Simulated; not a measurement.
**ZrH2 (singlet): inputs that go wrong**

3 inputs are run for ZrH2 (singlet) as typed; the log has to tell whether the result can be used and what must change.

The runs use an electronic-structure code, Gaussian basis; the settings change from run to run.

17 further runs of the same task are left out: 6 for a known fault of the program, 3 that didn't finish, 8 set aside as unsound or not needed.

## 1. What is computed

The geometry is a PBE0/def2-TZVP stationary point (not a proven minimum). No spin-orbit coupling is included. Elements past krypton take def2 core potentials.

3 atoms, charge 0, spin multiplicity 1.

Atoms are counted from 1 here; the program's logs count them from 0.

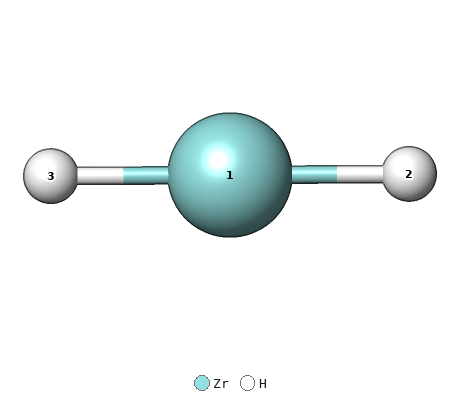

The geometry (zirconium light teal, hydrogen white); atoms are numbered from 1 in the order of the file.

As a file:

| atom | x (Å) | y (Å) | z (Å) |
| --- | --- | --- | --- |
| Zr1 | 0.0000 | 0.0000 | 0.0000 |
| H2 | 0.0000 | 0.0000 | -1.9288 |
| H3 | 0.0000 | 0.0000 | 1.9288 |

## 2. Try 1

in.yaml

```yaml
crystal:
  periodic: [false, false, false]
  atoms:
    - {symbol: Zr, position_ang: [0.000000, 0.000000, 0.000000]}
    - {symbol: H, position_ang: [0.000000, 0.000000, -1.928800]}
    - {symbol: H, position_ang: [0.000000, 0.000000, 1.928800]}
basis:
  gaussian: {orbitals: def2-TZVP}
magnetization: {spin_polarized: false, initial_magnetization: 1}
hamiltonian: {xc: hf}
accuracy: high
output: {orbitals: {seedname: orbitals}}
```

Launch:

```console
> dft run in.yaml --threads 1 --pin off --events-out ev --progress --plain --max-ram 2393MiB
```

The log of the run:

```text
Error: a molecule whose nuclei and cores have a total charge of 14 cannot have a net charge of 0 together with 1 unpaired electrons
```

Wall time 0.03 s (1 thread of Arm Neoverse V2, shared host).

**Diagnosis.** The run was refused. The number of unpaired electrons doesn't fit the electron count. Cure: make charge and initial_magnetization agree.

## 3. Try 2

in.yaml

```yaml
crystal:
  periodic: [false, false, false]
  atoms:
    - {symbol: Zr, position_ang: [0.000000, 0.000000, 0.000000]}
    - {symbol: H, position_ang: [0.000000, 0.000000, -1.928800]}
    - {symbol: H, position_ang: [0.000000, 0.000000, 1.928800]}
basis:
  gaussian: {orbitals: def2-mTZVP}
correlation: {method: fic_mrcisd_q, electrons: outside_noble_gas, active_space: {window: {electrons: 2, orbitals: 2}, places: [1, 2]}}
```

The command is unchanged.

The log of the run:

```text
Error: invalid value for `correlation.active_space`: name one of window, places and ras
```

It took 0.03 s on 1 thread of Arm Neoverse V2, shared host.

**Diagnosis.** The run was refused. The active space is defined twice. To mend it, keep one definition.

## 4. Try 3

in.yaml

```yaml
crystal:
  periodic: [false, false, false]
  atoms:
    - {symbol: Zr, position_ang: [0.000000, 0.000000, 0.000000]}
    - {symbol: H, position_ang: [0.000000, 0.000000, -1.928800]}
    - {symbol: H, position_ang: [0.000000, 0.000000, 1.928800]}
basis:
  gaussian: {orbitals: def2-TZVPP}
magnetization: {spin_polarized: false}
correlation: {method: ccsdtq, electrons: all, diis_vectors: 2}
accuracy: high
output: {forces: true}
```

The command is unchanged.

The log of the run:

```text
Functional definition: HF
  name "HF"
  cite "Fock, Z. Phys. 61, 126 (1930) doi:10.1007/BF01340294"
  parent pbe
  exchange = exact_x
  correlation = 0
1250 factors; integrals over basis functions are off by at most 3.2e-9 eV
mean field evaluation 1: about -1292.2338 eV, gradient 1.8e1 eV
mean field evaluation 2: about -1292.2342 eV, gradient 1.8e1 eV
mean field evaluation 4: about -1293.8145 eV, gradient 1.7e0 eV
mean field evaluation 8: about -1293.8470 eV, gradient 7.4e-2 eV
mean field evaluation 16: about -1293.8470 eV, gradient 1.1e-8 eV
mean field evaluation 32: about -1293.5075 eV, gradient 1.9e-8 eV
mean field evaluation 64: about -1292.2536 eV, gradient 6.0e-4 eV
mean field evaluation 96: about -1292.2536 eV, gradient 1.1e-3 eV
mean field -1293.84702806 eV, -47.5480012801 hartree, gradient 9.9e-9 eV, S^2 0.000000; 7 other end points of the search recorded, 0 dependent functions left out; unrestricted orbitals would lower it
determinant -1293.84702806 eV, -47.5480012801 hartree, with singles and doubles -1303.22748342 eV, -47.8927266564 hartree
determinant -1293.50748683 eV, -47.5355233701 hartree, with singles and doubles -1302.56314728 eV, -47.8683127535 hartree
determinant -1292.25360755 eV, -47.4894441564 hartree, with singles and doubles -1301.39422675 eV, -47.8253557163 hartree
unrestricted determinant -1294.86489915 eV, -47.5854073529 hartree, S^2 1.0006
reference -1293.84702806 eV, -47.5480012801 hartree; 7, 7 occupied and 77, 77 virtual orbitals, 1250 factors
Error: the run needs more than the 2.33 GiB of memory given, because the steps of its equations don't fit beside its arrays
refused for memory
```

Run time: 8 s. Hardware: 1 thread of Arm Neoverse V2, shared host; peak memory 0.73 GiB.

Diagnosis: The run was refused for memory. The method is too large for the memory allowed. Cure: freeze cores, shrink the basis or take a lower level.

## 5. How the runs ended

| try | level | ended | cause | time |
| --- | --- | --- | --- | --- |
| 1 | HF/def2-TZVP | refused | the number of unpaired electrons doesn't fit the electron count | 0.03 s |
| 2 | MRCISD+Q(2,2)/def2-mTZVP | refused | the active space is defined twice | 0.03 s |
| 3 | CCSDTQ on RHF/def2-TZVPP | out of memory | the method is too large for the memory allowed | 8 s |

2 refused, 1 out of memory.
